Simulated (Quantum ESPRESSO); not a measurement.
**Collinear magnetic orders of MnSb with Quantum ESPRESSO**

A self-consistent run ends on one state, which hangs on the start. Several orders of MnSb are started in Quantum ESPRESSO and their energies compared.

Calculated with Quantum ESPRESSO 7.5; PBEsol; plane waves with GBRV 1.5 PBEsol potentials, no spin-orbit coupling.

**1. The structure**

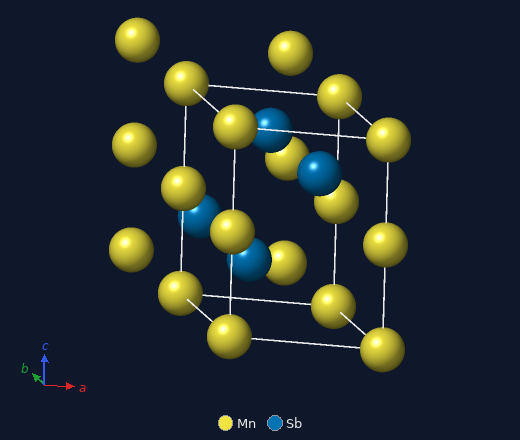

The starting structure, seen slightly off an axis (manganese yellow, antimony blue). 1×2×1 cells are drawn. Some periodic images of atoms are drawn too.

The cell comes from the Crystallography Open Database.

**2. Run 1, typed as ferro ++**

The signs are those of the starting moments on the seeded atoms, the atoms that are given a moment.

pw.in

```
&CONTROL
  calculation = 'scf'
  prefix = 'pwscf'
  outdir = './tmp'
  pseudo_dir = './pseudo'
  disk_io = 'nowf'
/
&SYSTEM
  ibrav = 0
  celldm(1) = 8
  nat = 4
  ntyp = 2
  ecutwfc = 40
  ecutrho = 280
  nbnd = 43
  occupations = 'smearing'
  smearing = 'fd'
  degauss = 0.00734986
  nspin = 2
  starting_magnetization(1) = 0.2333
  starting_magnetization(2) = 0
/
&ELECTRONS
  conv_thr = 8d-09
  electron_maxstep = 150
  mixing_beta = 0.3
/
ATOMIC_SPECIES
Mn     54.9380 mn_pbesol_v1.5.uspp.F.UPF
Sb    121.7600 sb_pbesol_v1.4.uspp.F.UPF
CELL_PARAMETERS alat
   0.9779332694938    0.0000000000000    0.0000000000000
  -0.4889666347469    0.8469150545953    0.0000000000000
   0.0000000000000    0.0000000000000    1.3676892826979
ATOMIC_POSITIONS crystal
Mn      0.0000000000    0.0000000000    0.0000000000
Mn      0.0000000000    0.0000000000    0.5000000000
Sb      0.3333333333    0.6666666667    0.2500000000
Sb      0.6666666667    0.3333333333    0.7500000000
K_POINTS automatic
12 12 8 0 0 0
```

Run with:

```
> OMP_NUM_THREADS=1 mpirun -n 4 pw.x -nk 4 -in pw.in > pw.out
```

Log:

```text
Program PWSCF v.7.5 starts

     Message from routine setup:
     using ibrav=0 with symmetry is DISCOURAGED, use correct ibrav instead

     K-points division:     npool     =       4
     Subspace diagonalization in iterative solution of the eigenvalue problem:

     G-vector sticks info
     --------------------
     sticks:   dense  smooth     PW     G-vecs:    dense   smooth      PW
     Sum        1177     673    199                45863    19773    3283

     Using Slab Decomposition

     bravais-lattice index     =            0
     lattice parameter (alat)  =       8.0000  a.u.
     unit-cell volume          =     579.9713 (a.u.)^3
     number of atoms/cell      =            4
     number of atomic types    =            2
     number of electrons       =        60.00
     number of Kohn-Sham states=           43
     kinetic-energy cutoff     =      40.0000  Ry
     charge density cutoff     =     280.0000  Ry
     scf convergence threshold =      8.0E-09
     mixing beta               =       0.3000
     number of iterations used =            8  plain     mixing
     Exchange-correlation= SLA  PW   PSX  PSC
                           (   1   4  10   8   0   0   0)

     celldm(1)=   8.000000  celldm(2)=   0.000000  celldm(3)=   0.000000
     celldm(4)=   0.000000  celldm(5)=   0.000000  celldm(6)=   0.000000

     crystal axes: (cart. coord. in units of alat)
               a(1) = (   0.977933   0.000000   0.000000 )
               a(2) = (  -0.488967   0.846915   0.000000 )
               a(3) = (   0.000000   0.000000   1.367689 )

     reciprocal axes: (cart. coord. in units 2 pi/alat)
               b(1) = (  1.022565  0.590378 -0.000000 )
               b(2) = (  0.000000  1.180756  0.000000 )
               b(3) = (  0.000000 -0.000000  0.731160 )

     PseudoPot. # 1 for Mn read from file:
     mn_pbesol_v1.5.uspp.F.UPF
     Pseudo is Ultrasoft + core correction, Zval = 15.0
     Generated by new atomic code, or converted to UPF format
     Using radial grid of  859 points,  6 beta functions with:
                l(1) =   0
                l(2) =   0
                l(3) =   1
                l(4) =   1
                l(5) =   2
                l(6) =   2
     Q(r) pseudized with  8 coefficients,  rinner =    0.950   0.950   0.950
                                                       0.950   0.950

     PseudoPot. # 2 for Sb read from file:
     sb_pbesol_v1.4.uspp.F.UPF
     Pseudo is Ultrasoft + core correction, Zval = 15.0
     Generated by new atomic code, or converted to UPF format
     Using radial grid of  891 points,  6 beta functions with:
                l(1) =   0
                l(2) =   0
                l(3) =   1
                l(4) =   1
                l(5) =   2
                l(6) =   2
     Q(r) pseudized with  8 coefficients,  rinner =    1.350   1.350   1.350
                                                       1.350   1.350

     atomic species   valence    mass     pseudopotential
     Mn               15.00    54.93800     Mn( 1.00)
     Sb               15.00   121.76000     Sb( 1.00)

     Starting magnetic structure
     atomic species   magnetization
     Mn              0.233
     Sb              0.000

     24 Sym. Ops., with inversion, found (12 have fractional translation)

   Cartesian axes

     site n.     atom                  positions (alat units)
         1        Mn     tau(   1) = (   0.0000000   0.0000000   0.0000000  )
         2        Mn     tau(   2) = (   0.0000000   0.0000000   0.6838446  )
         3        Sb     tau(   3) = (  -0.0000000   0.5646100   0.3419223  )
         4        Sb     tau(   4) = (   0.4889666   0.2823050   1.0257670  )

     number of k points=    95  Fermi-Dirac smearing, width (Ry)=  0.0073
                       cart. coord. in units 2pi/alat
        k(    1) = (   0.0000000   0.0000000   0.0000000), wk =   0.0008681
        k(    2) = (   0.0000000   0.0000000   0.0913950), wk =   0.0017361
        k(    3) = (   0.0000000   0.0000000   0.1827901), wk =   0.0017361
        k(    4) = (   0.0000000   0.0000000   0.2741851), wk =   0.0017361
        k(    5) = (   0.0000000   0.0000000  -0.3655801), wk =   0.0008681
        [... 90 further k-points ...]

     Dense  grid:    45863 G-vectors     FFT dimensions: (  45,  45,  60)

     Smooth grid:    19773 G-vectors     FFT dimensions: (  32,  32,  48)

     Check: negative core charge=   -0.000030
     Generating pointlists ...
     new r_m :   0.2723 (alat units)  2.1782 (a.u.) for type    1
     new r_m :   0.2723 (alat units)  2.1782 (a.u.) for type    2

     Initial potential from superposition of free atoms

     starting charge      56.9998, renormalised to      60.0000
     Starting wfcs are   44 randomized atomic wfcs

     Self-consistent Calculation

     iteration #  1     ecut=    40.00 Ry     beta= 0.30
     Davidson diagonalization with overlap
     ethr =  1.00E-02,  avg # of iterations =  6.0

     total energy              =    -788.25216922 Ry
     estimated scf accuracy    <      11.60127008 Ry

     total magnetization       =     4.12 Bohr mag/cell
     absolute magnetization    =     4.39 Bohr mag/cell

     iteration #  2     ecut=    40.00 Ry     beta= 0.30
     Davidson diagonalization with overlap
     ethr =  1.00E-02,  avg # of iterations =  3.2

     total energy              =    -789.09274085 Ry
     estimated scf accuracy    <      17.39986005 Ry

     total magnetization       =     1.72 Bohr mag/cell
     absolute magnetization    =     2.26 Bohr mag/cell

     iteration #  3     ecut=    40.00 Ry     beta= 0.30
     Davidson diagonalization with overlap
     ethr =  1.00E-02,  avg # of iterations =  2.0

     total energy              =    -791.24228813 Ry
     estimated scf accuracy    <       0.69151852 Ry

     total magnetization       =     5.99 Bohr mag/cell
     absolute magnetization    =     6.47 Bohr mag/cell

     [... further iterations left out ...]

     iteration # 11     ecut=    40.00 Ry     beta= 0.30
     Davidson diagonalization with overlap
     ethr =  3.04E-09,  avg # of iterations =  2.4

     negative rho (up, down):  0.000E+00 7.192E-06

     total energy              =    -791.34201324 Ry
     estimated scf accuracy    <       0.00000246 Ry

     total magnetization       =     6.72 Bohr mag/cell
     absolute magnetization    =     7.57 Bohr mag/cell

     iteration # 12     ecut=    40.00 Ry     beta= 0.30
     Davidson diagonalization with overlap
     ethr =  3.04E-09,  avg # of iterations =  2.0

     negative rho (up, down):  0.000E+00 6.259E-06

     total energy              =    -791.34201366 Ry
     estimated scf accuracy    <       0.00000002 Ry

     total magnetization       =     6.72 Bohr mag/cell
     absolute magnetization    =     7.57 Bohr mag/cell

     iteration # 13     ecut=    40.00 Ry     beta= 0.30
     Davidson diagonalization with overlap
     ethr =  2.72E-11,  avg # of iterations =  3.4

     negative rho (up, down):  0.000E+00 6.802E-06

     total energy              =    -791.34201371 Ry
     estimated scf accuracy    <          9.2E-09 Ry

     total magnetization       =     6.72 Bohr mag/cell
     absolute magnetization    =     7.57 Bohr mag/cell

     iteration # 14     ecut=    40.00 Ry     beta= 0.30
     Davidson diagonalization with overlap
     ethr =  1.53E-11,  avg # of iterations =  2.0

     negative rho (up, down):  0.000E+00 6.819E-06

     Magnetic moment per site  (integrated on atomic sphere of radius R)
     atom   1 (R=0.272)  charge= 13.7110  magn=  3.4351
     atom   2 (R=0.272)  charge= 13.7110  magn=  3.4351
     atom   3 (R=0.272)  charge= 12.4749  magn= -0.1231
     atom   4 (R=0.272)  charge= 12.4749  magn= -0.1231

     End of self-consistent calculation

     Number of k-points >= 100: set verbosity='high' to print the bands.

     the Fermi energy is    12.0283 ev

!    total energy              =    -791.34201373 Ry
     estimated scf accuracy    <          3.4E-10 Ry
     smearing contrib. (-TS)   =      -0.00551760 Ry
     internal energy E=F+TS    =    -791.33649613 Ry

     The total energy is F=E-TS. E is the sum of the following terms:
     one-electron contribution =    -398.13521998 Ry
     hartree contribution      =     228.13856853 Ry
     xc contribution           =    -139.94754291 Ry
     ewald contribution        =    -481.39230177 Ry

     total magnetization       =     6.72 Bohr mag/cell
     absolute magnetization    =     7.57 Bohr mag/cell

     convergence has been achieved in  14 iterations

=------------------------------------------------------------------------------=
   JOB DONE.
=------------------------------------------------------------------------------=
```

Wall time 2.4 min (4 MPI ranks of Intel Xeon at 2.70GHz, shared host); peak memory 0.77 GiB; 9.5 min of CPU time.

Spin moment in the atom's sphere by atom:

| atom | spin moment in the atom's sphere (μB) |
| --- | --- |
| Mn1 | 3.44 |
| Mn2 | 3.44 |
| Sb3 | -0.12 |
| Sb4 | -0.12 |

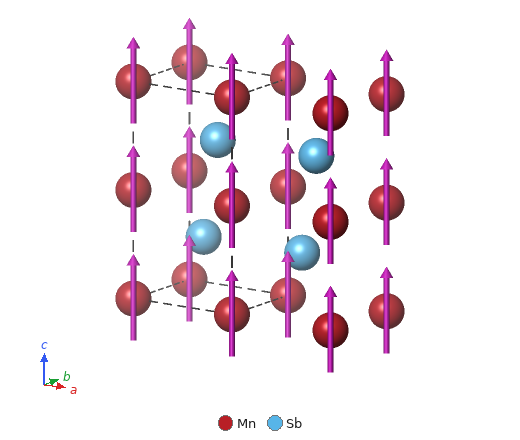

Spin moment in the atom's sphere as arrows, the longest 3.44 μB. Up and down stand for the sign. Arrows give size and sign along the axis of quantisation, drawn up and down the page. 2×1×1 cells are drawn. Some periodic images of atoms are drawn too.

This step gave:

- smearing term TS: 0.07507 eV
- magnetization: 6.722 μB
- absolute magnetization: 7.573 μB
- final state: ferromagnetic

**3. Run 2 (antiferro q=(0,1/2,0) +−−+)**

This order needs a doubled cell of 8 atoms. The wavevector q is in fractions of the reciprocal vectors of the crystal's primitive cell, as the cells of these inputs are built from it; moments change sign between cells as cos(2π q·R).

pw.in

```
&CONTROL
  calculation = 'scf'
  prefix = 'pwscf'
  outdir = './tmp'
  pseudo_dir = './pseudo'
  disk_io = 'nowf'
/
&SYSTEM
  ibrav = 0
  celldm(1) = 8
  nat = 8
  ntyp = 3
  ecutwfc = 40
  ecutrho = 280
  nbnd = 74
  occupations = 'smearing'
  smearing = 'fd'
  degauss = 0.00734986
  nspin = 2
  starting_magnetization(1) = 0.2333
  starting_magnetization(2) = -0.2333
  starting_magnetization(3) = 0
/
&ELECTRONS
  conv_thr = 1.6d-08
  electron_maxstep = 150
  mixing_beta = 0.3
/
ATOMIC_SPECIES
Mn1    54.9380 mn_pbesol_v1.5.uspp.F.UPF
Mn2    54.9380 mn_pbesol_v1.5.uspp.F.UPF
Sb    121.7600 sb_pbesol_v1.4.uspp.F.UPF
CELL_PARAMETERS alat
   0.9779332694938    0.0000000000000    0.0000000000000
  -0.9779332694938    1.6938301091906    0.0000000000000
   0.0000000000000    0.0000000000000    1.3676892826979
ATOMIC_POSITIONS crystal
Mn1     0.0000000000    0.0000000000    0.0000000000
Mn2     0.0000000000    0.5000000000    0.0000000000
Mn2     0.0000000000    0.0000000000    0.5000000000
Mn1     0.0000000000    0.5000000000    0.5000000000
Sb      0.3333333333    0.3333333334    0.2500000000
Sb      0.3333333333    0.8333333333    0.2500000000
Sb      0.6666666667    0.1666666666    0.7500000000
Sb      0.6666666667    0.6666666666    0.7500000000
K_POINTS automatic
12 6 8 0 0 0
```

Log:

```text
[banner, memory and clock lines left out]
Program PWSCF v.7.5 starts

     Message from routine setup:
     using ibrav=0 with symmetry is DISCOURAGED, use correct ibrav instead

     bravais-lattice index     =            0
     lattice parameter (alat)  =       8.0000  a.u.
     unit-cell volume          =    1159.9425 (a.u.)^3
     number of atoms/cell      =            8
     number of atomic types    =            3
     number of electrons       =       120.00
     number of Kohn-Sham states=           74
     kinetic-energy cutoff     =      40.0000  Ry
     charge density cutoff     =     280.0000  Ry
     scf convergence threshold =      1.6E-08
     mixing beta               =       0.3000
     number of iterations used =            8  plain     mixing
     Exchange-correlation= SLA  PW   PSX  PSC
                           (   1   4  10   8   0   0   0)

     celldm(1)=   8.000000  celldm(2)=   0.000000  celldm(3)=   0.000000
     celldm(4)=   0.000000  celldm(5)=   0.000000  celldm(6)=   0.000000

     crystal axes: (cart. coord. in units of alat)
               a(1) = (   0.977933   0.000000   0.000000 )
               a(2) = (  -0.977933   1.693830   0.000000 )
               a(3) = (   0.000000   0.000000   1.367689 )

     reciprocal axes: (cart. coord. in units 2 pi/alat)
               b(1) = (  1.022565  0.590378 -0.000000 )
               b(2) = (  0.000000  0.590378  0.000000 )
               b(3) = (  0.000000 -0.000000  0.731160 )

     PseudoPot. # 1 for Mn read from file:
     mn_pbesol_v1.5.uspp.F.UPF
     Pseudo is Ultrasoft + core correction, Zval = 15.0

     PseudoPot. # 2 for Mn read from file:
     mn_pbesol_v1.5.uspp.F.UPF
     Pseudo is Ultrasoft + core correction, Zval = 15.0

     PseudoPot. # 3 for Sb read from file:
     sb_pbesol_v1.4.uspp.F.UPF
     Pseudo is Ultrasoft + core correction, Zval = 15.0

     atomic species   valence    mass     pseudopotential
     Mn1              15.00    54.93800     Mn( 1.00)
     Mn2              15.00    54.93800     Mn( 1.00)
     Sb               15.00   121.76000     Sb( 1.00)

     Starting magnetic structure
     atomic species   magnetization
     Mn1             0.233
     Mn2            -0.233
     Sb              0.000

      8 Sym. Ops., with inversion, found ( 4 have fractional translation)

   Cartesian axes

     site n.     atom                  positions (alat units)
         1        Mn1    tau(   1) = (   0.0000000   0.0000000   0.0000000  )
         2        Mn2    tau(   2) = (  -0.4889666   0.8469151   0.0000000  )
         3        Mn2    tau(   3) = (   0.0000000   0.0000000   0.6838446  )
         4        Mn1    tau(   4) = (  -0.4889666   0.8469151   0.6838446  )
         5        Sb     tau(   5) = (  -0.0000000   0.5646100   0.3419223  )
         6        Sb     tau(   6) = (  -0.4889666   1.4115251   0.3419223  )
         7        Sb     tau(   7) = (   0.4889666   0.2823050   1.0257670  )
         8        Sb     tau(   8) = (   0.0000000   1.1292201   1.0257670  )

     number of k points=   125  Fermi-Dirac smearing, width (Ry)=  0.0073

     Number of k-points >= 100: set verbosity='high' to print them.

     Dense  grid:    91767 G-vectors     FFT dimensions: (  45,  90,  60)

     Smooth grid:    39637 G-vectors     FFT dimensions: (  32,  64,  48)

     Check: negative core charge=   -0.000030
     Generating pointlists ...
     new r_m :   0.2723 (alat units)  2.1782 (a.u.) for type    1
     new r_m :   0.2723 (alat units)  2.1782 (a.u.) for type    2
     new r_m :   0.2723 (alat units)  2.1782 (a.u.) for type    3

     Initial potential from superposition of free atoms

     starting charge     113.9996, renormalised to     120.0000
     Starting wfcs are   88 randomized atomic wfcs

     Self-consistent Calculation

     iteration #  1     ecut=    40.00 Ry     beta= 0.30
     Davidson diagonalization with overlap
     ethr =  1.00E-02,  avg # of iterations =  3.7

     total energy              =   -1577.08027488 Ry
     estimated scf accuracy    <      21.80625452 Ry

     total magnetization       =     0.00 Bohr mag/cell
     absolute magnetization    =     8.88 Bohr mag/cell

     iteration #  2     ecut=    40.00 Ry     beta= 0.30
     Davidson diagonalization with overlap
     ethr =  1.00E-02,  avg # of iterations =  4.1

     total energy              =   -1578.50153218 Ry
     estimated scf accuracy    <      30.90004117 Ry

     total magnetization       =     0.01 Bohr mag/cell
     absolute magnetization    =     4.92 Bohr mag/cell

     [... further iterations left out ...]

     iteration # 13     ecut=    40.00 Ry     beta= 0.30
     Davidson diagonalization with overlap
     ethr =  2.60E-09,  avg # of iterations =  3.2

     total energy              =   -1582.65411308 Ry
     estimated scf accuracy    <       0.00000006 Ry

     total magnetization       =    -0.00 Bohr mag/cell
     absolute magnetization    =    14.86 Bohr mag/cell

     iteration # 14     ecut=    40.00 Ry     beta= 0.30
     Davidson diagonalization with overlap
     ethr =  4.80E-11,  avg # of iterations =  4.1

     Magnetic moment per site  (integrated on atomic sphere of radius R)
     atom   1 (R=0.272)  charge= 13.7116  magn=  3.4160
     atom   2 (R=0.272)  charge= 13.7116  magn= -3.4162
     atom   3 (R=0.272)  charge= 13.7116  magn= -3.4162
     atom   4 (R=0.272)  charge= 13.7116  magn=  3.4160
     atom   5 (R=0.272)  charge= 12.4802  magn=  0.0000
     atom   6 (R=0.272)  charge= 12.4802  magn=  0.0000
     atom   7 (R=0.272)  charge= 12.4802  magn=  0.0000
     atom   8 (R=0.272)  charge= 12.4802  magn=  0.0000

     End of self-consistent calculation

     Number of k-points >= 100: set verbosity='high' to print the bands.

     the Fermi energy is    12.0209 ev

!    total energy              =   -1582.65411315 Ry
     estimated scf accuracy    <       0.00000001 Ry
     smearing contrib. (-TS)   =      -0.01394079 Ry
     internal energy E=F+TS    =   -1582.64017237 Ry

     The total energy is F=E-TS. E is the sum of the following terms:
     one-electron contribution =    -796.31882239 Ry
     hartree contribution      =     456.36495475 Ry
     xc contribution           =    -279.90170118 Ry
     ewald contribution        =    -962.78460355 Ry

     total magnetization       =    -0.00 Bohr mag/cell
     absolute magnetization    =    14.86 Bohr mag/cell

     convergence has been achieved in  14 iterations
```

It took 11 min on 4 MPI ranks; peak memory 2.2 GiB; 44 min of CPU time.

(Part 1 of 2 ends here.)

[Logs and program files are shortened in this print: banners, set-up blocks, solver, clock and traceback lines can be left out without a mark of their own.]

[Logs are printed without paths, hosts, clocks, repeated set-up lines and the standing remarks that a program may print on its own settings, such as how far it seeks lower states.]

[Hosts, paths, dates, database ids (printed as entryN), source tags and the programs' standing remarks are cut or masked in the printed files.]

[Where a cell is said to come from a database of computed structures, the database is the Materials Project.]
